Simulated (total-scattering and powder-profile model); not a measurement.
# The size of a CrFeCoO₄ particle from small-angle scattering

A sphere 1.6 nm across, with 199 atoms, was cut from crystalline CrFeCoO₄, and its scattering of X-rays was summed over all pairs of atoms. It lies in vacuum.

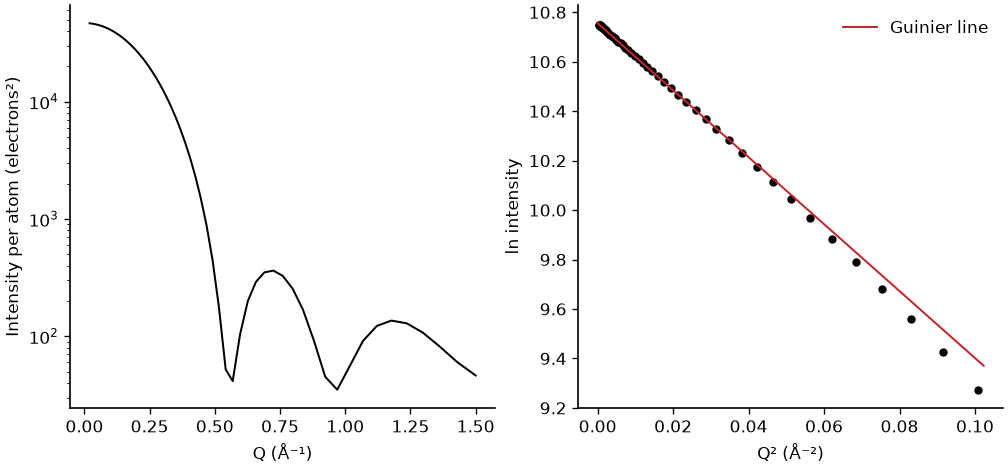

At small Q the intensity follows exp(−Q²R_g²/3). The slope of ln I against Q² is −13.5 Å², so R_g = √(3 × 13.5) = 6.4 Å; the atoms' positions give 6.3 Å. For a smooth sphere R_g = √(3/5) R, 6.2 Å for the radius of 8 Å. The first minimum, at 0.56 Å⁻¹, tells the size too: a sphere has it where QR = 4.49, so R = 8.0 Å. The run says nothing on whether this crystal structure is the stable one.

Values given without a source come from calculations.
